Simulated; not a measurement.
**CH₆O₂Si₂: molecular dynamics (part 1 of 2)**

The run: molecular dynamics of CH₆O₂Si₂, SMILES [SiH3]OC1O[SiH2]1. Method and program: RKS BLYP-d4/def2-SVP.

The geometry comes from this level: PBE0-D4/def2-TZVP. Figures and captions count atoms from 1; the log counts them from 0 in places.

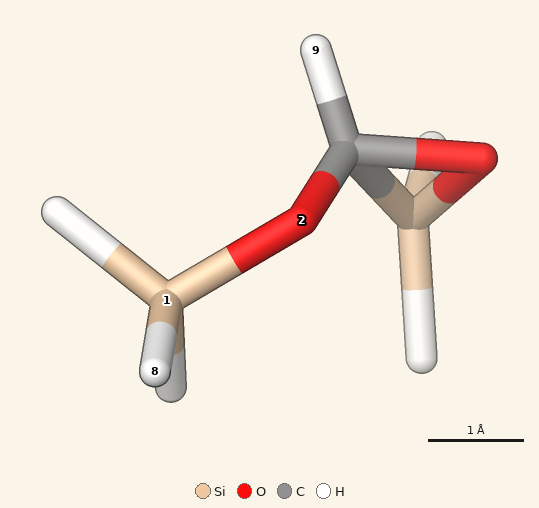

Fig. 1: The structure as given in the input (stick view, seen at a tilt; atoms are numbered from 1 in the order of the input). Bond lengths as drawn: C–H 1.09 Å, C–O 1.38 to 1.43 Å, C–Si 1.83 Å, H–Si 1.48 to 1.49 Å and O–Si 1.65 to 1.67 Å.

Input
```yaml
crystal:
  periodic: [false, false, false]
  atoms:
    - {symbol: Si, position_ang: [-1.843525, 0.194687, 0.176823]}
    - {symbol: O, position_ang: [-0.512769, -0.282815, 1.029832]}
    - {symbol: C, position_ang: [0.750538, 0.174789, 0.714615]}
    - {symbol: O, position_ang: [1.754450, -0.841578, 0.824388]}
    - {symbol: Si, position_ang: [1.671456, -0.359666, -0.775144]}
    - {symbol: H, position_ang: [-2.083857, 1.654747, 0.325983]}
    - {symbol: H, position_ang: [-1.647792, -0.104245, -1.268126]}
    - {symbol: H, position_ang: [-2.982223, -0.570200, 0.730888]}
    - {symbol: H, position_ang: [1.012865, 1.066632, 1.286459]}
    - {symbol: H, position_ang: [2.855580, 0.349401, -1.308469]}
    - {symbol: H, position_ang: [1.090477, -1.338751, -1.716648]}
basis:
  gaussian: {orbitals: def2-SVP}
hamiltonian: {xc: {name: BLYP}, dispersion: d4}
md: {timestep: 2 fs, n_steps: 30, ensemble: nvt_nose_hoover, temperature: 500, initial_velocities: maxwell_boltzmann, seed: 884}
```

Run on 4 threads of Arm Neoverse V2, 23 GiB of memory available, shared host.

Command:
```bash
dft run in.yaml --threads 4 --pin off --events-out ev --progress --plain --max-ram 10444MiB
```

Log
```
Functional definition: BLYP
  name "BLYP"
  cite "Becke, Phys. Rev. A 38, 3098 (1988) doi:10.1103/PhysRevA.38.3098"
  cite "Lee, Yang & Parr, Phys. Rev. B 37, 785 (1988) doi:10.1103/PhysRevB.37.785"
  parameter beta = 0.0042
  parameter a = 0.04918
  parameter b = 0.132
  parameter c = 0.2533
  parameter d = 0.349
  exchange = b88_x(beta = beta)
  correlation = lyp_c(a = a, b = b, c = c, d = d)
1184 factors; their error is unknown
mean field evaluation 1: about -20963.8990 eV, gradient 6.7e1 eV
mean field evaluation 2: about -20888.0212 eV, gradient 2.0e2 eV
mean field evaluation 4: about -20972.5850 eV, gradient 1.7e1 eV
mean field evaluation 8: about -20973.1248 eV, gradient 1.3e-1 eV
mean field evaluation 16: about -20973.0402 eV, gradient 4.5e-4 eV
mean field -20973.04022130 eV, -770.7450120955 hartree, gradient 6.5e-5 eV, S^2 0.000000; 0 other end points of the search recorded, 0 dependent functions left out
the calculation of the forces begins
reference -20973.04059087 eV, -770.7450256768 hartree; 28, 28 occupied and 80, 80 virtual orbitals, 1184 factors
md step     0: t =     0.00 fs  T =   500.0 K  F+E_penalty+E_count = -20973.58960534 eV  E_kin = 0.581670 eV  conserved = -20973.00793534 eV  (28 SCF iters)
these checks for a lower state are left out or cut short: starts, cluster_reference, orbital_swaps, neighbouring_geometries, increment
1184 factors; their error is unknown
mean field -20972.91068883 eV, -770.7402518649 hartree, gradient 8.4e-6 eV, S^2 0.000000; 0 other end points of the search recorded, 0 dependent functions left out
the calculation of the forces begins
reference -20972.91105971 eV, -770.7402654945 hartree; 28, 28 occupied and 80, 80 virtual orbitals, 1184 factors
md step     1: t =     2.00 fs  T =   418.7 K  F+E_penalty+E_count = -20973.46082373 eV  E_kin = 0.487083 eV  conserved = -20972.97374817 eV  (29 SCF iters, 5 dispersion substeps)
[... from here on the SCF iterations and repeated set-up lines of each step are left out, up to the last step ...]
md step     2: t =     4.00 fs  T =   305.4 K  F+E_penalty+E_count = -20973.31131618 eV  E_kin = 0.355252 eV  conserved = -20972.95613279 eV  (31 SCF iters, 5 dispersion substeps)
md step     3: t =     6.00 fs  T =   359.4 K  F+E_penalty+E_count = -20973.40192312 eV  E_kin = 0.418122 eV  conserved = -20972.98403891 eV  (32 SCF iters, 5 dispersion substeps)
md step     4: t =     8.00 fs  T =   337.9 K  F+E_penalty+E_count = -20973.36987323 eV  E_kin = 0.393063 eV  conserved = -20972.97731944 eV  (31 SCF iters, 5 dispersion substeps)
md step     5: t =    10.00 fs  T =   271.9 K  F+E_penalty+E_count = -20973.29425234 eV  E_kin = 0.316288 eV  conserved = -20972.97880381 eV  (32 SCF iters, 5 dispersion substeps)
md step     6: t =    12.00 fs  T =   234.7 K  F+E_penalty+E_count = -20973.23480448 eV  E_kin = 0.273044 eV  conserved = -20972.96298182 eV  (32 SCF iters, 5 dispersion substeps)
md step     7: t =    14.00 fs  T =   296.6 K  F+E_penalty+E_count = -20973.31650177 eV  E_kin = 0.345068 eV  conserved = -20972.97318735 eV  (32 SCF iters, 5 dispersion substeps)
md step     8: t =    16.00 fs  T =   375.7 K  F+E_penalty+E_count = -20973.42622438 eV  E_kin = 0.437102 eV  conserved = -20972.99167625 eV  (32 SCF iters, 5 dispersion substeps)
md step     9: t =    18.00 fs  T =   290.1 K  F+E_penalty+E_count = -20973.30922148 eV  E_kin = 0.337536 eV  conserved = -20972.97511843 eV  (32 SCF iters, 5 dispersion substeps)
md step    10: t =    20.00 fs  T =   257.2 K  F+E_penalty+E_count = -20973.24678152 eV  E_kin = 0.299176 eV  conserved = -20972.95186723 eV  (32 SCF iters, 5 dispersion substeps)
md step    11: t =    22.00 fs  T =   391.7 K  F+E_penalty+E_count = -20973.44367747 eV  E_kin = 0.455700 eV  conserved = -20972.99336792 eV  (32 SCF iters, 5 dispersion substeps)
md step    12: t =    24.00 fs  T =   365.4 K  F+E_penalty+E_count = -20973.39734730 eV  E_kin = 0.425071 eV  conserved = -20972.97907359 eV  (31 SCF iters, 5 dispersion substeps)
md step    13: t =    26.00 fs  T =   263.5 K  F+E_penalty+E_count = -20973.26011941 eV  E_kin = 0.306514 eV  conserved = -20972.96165731 eV  (32 SCF iters, 5 dispersion substeps)
md step    14: t =    28.00 fs  T =   278.2 K  F+E_penalty+E_count = -20973.28768950 eV  E_kin = 0.323616 eV  conserved = -20972.97332719 eV  (31 SCF iters, 5 dispersion substeps)
md step    15: t =    30.00 fs  T =   323.5 K  F+E_penalty+E_count = -20973.33972548 eV  E_kin = 0.376308 eV  conserved = -20972.97413813 eV  (32 SCF iters, 5 dispersion substeps)
md step    16: t =    32.00 fs  T =   320.6 K  F+E_penalty+E_count = -20973.35103535 eV  E_kin = 0.372983 eV  conserved = -20972.99045831 eV  (32 SCF iters, 5 dispersion substeps)
md step    17: t =    34.00 fs  T =   231.0 K  F+E_penalty+E_count = -20973.21588850 eV  E_kin = 0.268771 eV  conserved = -20972.96106929 eV  (30 SCF iters, 5 dispersion substeps)
md step    18: t =    36.00 fs  T =   248.1 K  F+E_penalty+E_count = -20973.23765624 eV  E_kin = 0.288597 eV  conserved = -20972.96448207 eV  (32 SCF iters, 5 dispersion substeps)
md step    19: t =    38.00 fs  T =   362.1 K  F+E_penalty+E_count = -20973.39467665 eV  E_kin = 0.421199 eV  conserved = -20972.99092574 eV  (32 SCF iters, 5 dispersion substeps)
md step    20: t =    40.00 fs  T =   299.7 K  F+E_penalty+E_count = -20973.30838013 eV  E_kin = 0.348684 eV  conserved = -20972.97944585 eV  (31 SCF iters, 5 dispersion substeps)
md step    21: t =    42.00 fs  T =   222.1 K  F+E_penalty+E_count = -20973.19582370 eV  E_kin = 0.258427 eV  conserved = -20972.95906958 eV  (32 SCF iters, 5 dispersion substeps)
md step    22: t =    44.00 fs  T =   315.9 K  F+E_penalty+E_count = -20973.32381493 eV  E_kin = 0.367461 eV  conserved = -20972.98016345 eV  (32 SCF iters, 5 dispersion substeps)
md step    23: t =    46.00 fs  T =   354.2 K  F+E_penalty+E_count = -20973.36986918 eV  E_kin = 0.412104 eV  conserved = -20972.98436830 eV  (31 SCF iters, 5 dispersion substeps)
md step    24: t =    48.00 fs  T =   296.3 K  F+E_penalty+E_count = -20973.28470090 eV  E_kin = 0.344657 eV  conserved = -20972.96947096 eV  (32 SCF iters, 5 dispersion substeps)
md step    25: t =    50.00 fs  T =   258.1 K  F+E_penalty+E_count = -20973.24107069 eV  E_kin = 0.300271 eV  conserved = -20972.97275657 eV  (32 SCF iters, 5 dispersion substeps)
md step    26: t =    52.00 fs  T =   314.0 K  F+E_penalty+E_count = -20973.29396353 eV  E_kin = 0.365268 eV  conserved = -20972.96340880 eV  (32 SCF iters, 5 dispersion substeps)
md step    27: t =    54.00 fs  T =   392.6 K  F+E_penalty+E_count = -20973.41489246 eV  E_kin = 0.456679 eV  conserved = -20972.99647806 eV  (31 SCF iters, 5 dispersion substeps)
md step    28: t =    56.00 fs  T =   256.2 K  F+E_penalty+E_count = -20973.22002663 eV  E_kin = 0.298006 eV  conserved = -20972.96364346 eV  (31 SCF iters, 5 dispersion substeps)
md step    29: t =    58.00 fs  T =   195.3 K  F+E_penalty+E_count = -20973.13355064 eV  E_kin = 0.227149 eV  conserved = -20972.95047682 eV  (31 SCF iters, 5 dispersion substeps)
these checks for a lower state are left out or cut short: starts, cluster_reference, orbital_swaps, neighbouring_geometries, increment
1184 factors; their error is unknown
mean field -20972.74822911 eV, -770.7342815806 hartree, gradient 1.1e-5 eV, S^2 0.000000; 0 other end points of the search recorded, 0 dependent functions left out
the calculation of the forces begins
reference -20972.74859514 eV, -770.7342950319 hartree; 28, 28 occupied and 80, 80 virtual orbitals, 1184 factors
1184 factors; their error is unknown
mean field evaluation 256: about -20972.7385 eV, gradient 6.6e0 eV
mean field -20972.74822911 eV, -770.7342815806 hartree, gradient 1.1e-5 eV, S^2 0.000000; 1 other end points of the search recorded, 0 dependent functions left out
the calculation of the forces begins
reference -20972.74859514 eV, -770.7342950319 hartree; 28, 28 occupied and 80, 80 virtual orbitals, 1184 factors
md step    30: t =    60.00 fs  T =   305.5 K  F+E_penalty+E_count = -20973.30418081 eV  E_kin = 0.355368 eV  conserved = -20972.99577129 eV  (30 SCF iters, 5 dispersion substeps)
```

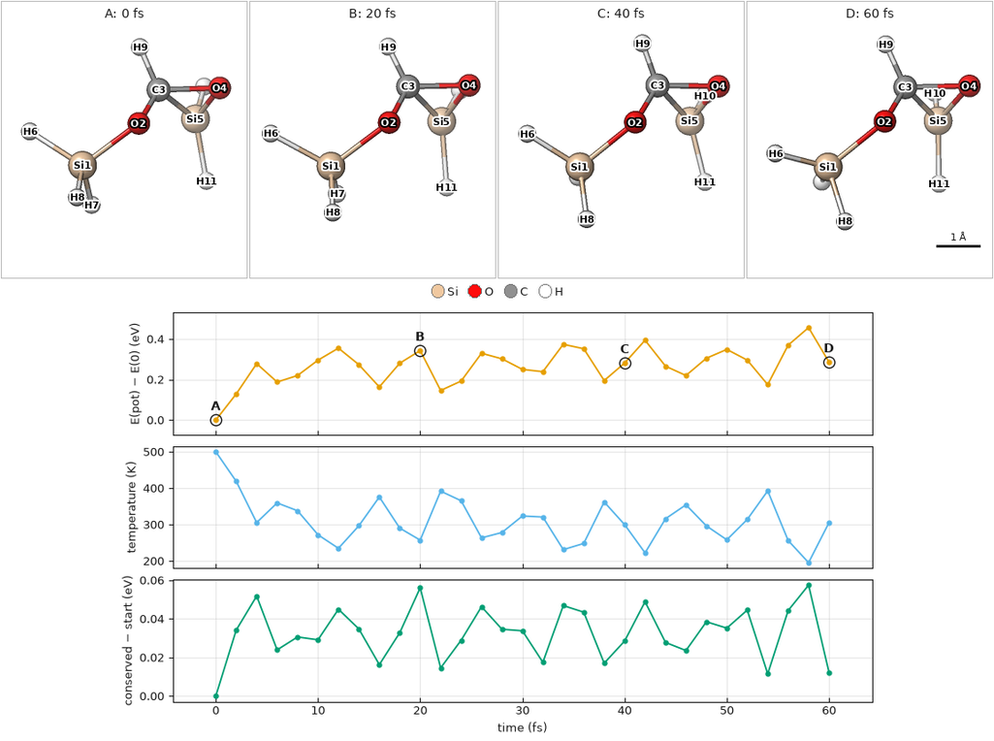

Fig. 2: Frames of the molecular dynamics (ball-and-stick, seen at a tilt) above the curves, on which the letters mark them. The trajectory kept here has 31 frames over 60 fs. The temperature starts at 500 K, ranges from 195 to 500 K and averages 293 K over the second half. The potential energy ends 0.285 eV above its first value. The conserved quantity stays within 0.057 eV. After an unweighted best fit of the last frame on the first, the root-mean-square displacement is 0.45 Å, and H8 has moved furthest (0.74 Å).

```
Total energy: -20973.30454684 eV, -770.7547258798 hartree
Atom 0 at    -1.821457     0.209427     0.113998 Å, force     0.687866    -1.789202    -0.597961 eV/Å
Atom 1 at    -0.482235    -0.243790     1.104342 Å, force    -0.158289     0.781854    -0.608870 eV/Å
Atom 2 at     0.820057     0.205039     0.738105 Å, force    -0.717904    -0.365433     1.207332 eV/Å
Atom 3 at     1.844276    -0.880526     0.880721 Å, force    -0.468242     0.817188    -0.839199 eV/Å
Atom 4 at     1.573640    -0.385217    -0.777523 Å, force     0.354249    -0.290021    -0.232598 eV/Å
Atom 5 at    -2.775895     1.113206     0.693935 Å, force    -0.371431     1.162770     0.563408 eV/Å
Atom 6 at    -1.377749     0.584078    -1.308718 Å, force    -0.021306     0.138935     0.635947 eV/Å
Atom 7 at    -2.626160    -1.043505    -0.021365 Å, force    -0.020001    -0.151023    -0.066766 eV/Å
Atom 8 at     1.091657     1.134593     1.266446 Å, force     0.204039     0.037915     0.246250 eV/Å
Atom 9 at     2.547969     0.466798    -1.478676 Å, force     0.478585    -0.040121    -0.154318 eV/Å
Atom 10 at     0.757013    -1.258059    -1.641480 Å, force     0.032435    -0.302862    -0.153226 eV/Å
Dipole moment:    -0.033350     0.358548    -0.455842 e Å
```

Trajectory as extended XYZ (Å, eV, eV/Å), 19 of the 31 frames kept, from step=0 to step=30
```
11
Properties=species:S:1:pos:R:3:forces:R:3 step=0 time_fs=0.0 energy=-20973.58961 temperature=500.0
Si   -1.8435    0.1947    0.1768   -0.8956   0.2251  -0.4514
O    -0.5128   -0.2828    1.0298    0.2898  -0.4889   0.6833
C     0.7505    0.1748    0.7146   -0.0824   0.1690   0.2057
O     1.7545   -0.8416    0.8244    0.4989  -0.7435   1.2664
Si    1.6715   -0.3597   -0.7751    0.2148   0.1939  -1.5866
H    -2.0839    1.6547    0.3260   -0.0692   0.2714   0.0237
H    -1.6478   -0.1042   -1.2681    0.0139  -0.0483  -0.2626
H    -2.9822   -0.5702    0.7309   -0.2183  -0.1181   0.0765
H     1.0129    1.0666    1.2865    0.1402   0.5750   0.3139
H     2.8556    0.3494   -1.3085    0.2122   0.1201  -0.1009
H     1.0905   -1.3388   -1.7166   -0.1043  -0.1557  -0.1679
11
Properties=species:S:1:pos:R:3:forces:R:3 step=2 time_fs=4.0 energy=-20973.31132 temperature=305.4
Si   -1.8428    0.1963    0.1608   -1.1044   0.8602   1.8374
O    -0.4962   -0.2969    1.0532   -0.3639   0.0068  -0.0775
C     0.7624    0.1635    0.7056   -0.1393   2.3229   1.9817
O     1.7501   -0.8415    0.8534    0.6815  -0.5127   0.2865
Si    1.6563   -0.3534   -0.7817    0.6408  -0.6007  -2.2566
H    -2.1085    1.7704    0.3018    0.0402  -1.3109   0.1131
H    -1.5765    0.0328   -1.2326    0.1392  -0.4074  -1.4128
H    -2.9345   -0.7317    0.7683    0.4253   0.7764  -0.5642
H     1.0090    1.1632    1.2939   -0.2399  -1.4299  -0.8529
H     2.8980    0.2974   -1.3835   -0.3827  -0.1289   0.3132
H     1.0220   -1.3366   -1.7925    0.3030   0.4242   0.6321
11
Properties=species:S:1:pos:R:3:forces:R:3 step=3 time_fs=6.0 energy=-20973.40192 temperature=359.4
Si   -1.8448    0.1989    0.1563   -0.3288   0.4801   0.8710
O    -0.4888   -0.3042    1.0651   -0.7157   0.2704  -0.4408
C     0.7679    0.1686    0.7101   -0.3810   1.1545   1.3816
O     1.7503   -0.8435    0.8696    0.6931  -0.2351  -0.2755
Si    1.6500   -0.3514   -0.7897    0.6580  -0.7260  -1.7036
H    -2.1188    1.7616    0.2951   -0.0102  -1.2265   0.1806
H    -1.5325    0.0789   -1.2968   -0.1085  -0.3252  -0.1973
H    -2.8892   -0.7743    0.7593    0.2470   0.7991  -0.5957
H     0.9931    1.1351    1.2509    0.0669  -0.4243  -0.1792
H     2.9017    0.2655   -1.4063   -0.3745  -0.0853   0.3568
H     1.0027   -1.3143   -1.7993    0.2536   0.3181   0.6023
11
Properties=species:S:1:pos:R:3:forces:R:3 step=5 time_fs=10.0 energy=-20973.29425 temperature=271.9
Si   -1.8488    0.2054    0.1494    1.7925  -0.7974  -0.8921
O    -0.4798   -0.3163    1.0850   -0.9978   0.7806  -0.9008
C     0.7741    0.1818    0.7279   -0.4138  -1.3862   0.0153
O     1.7556   -0.8484    0.8987    0.4522   0.4287  -1.1483
Si    1.6398   -0.3500   -0.8111    0.4150  -0.3722   0.5797
H    -2.1454    1.6279    0.3055   -0.3654   0.6251   0.3846
H    -1.4659    0.1356   -1.4084   -0.4391  -0.2492   1.2578
H    -2.7882   -0.7799    0.6794   -0.8353  -0.1082  -0.1168
H     0.9893    1.1143    1.1933    0.4660   1.3682   0.9464
H     2.8753    0.1975   -1.4144    0.2430   0.2517   0.0875
H     0.9843   -1.2470   -1.7560   -0.3173  -0.5412  -0.2132
```

Timing: the run behind this (11 atoms in its input) took 35 s (wall time) on 4 threads of Arm Neoverse V2. The machine was shared with other jobs. The program was a development build.
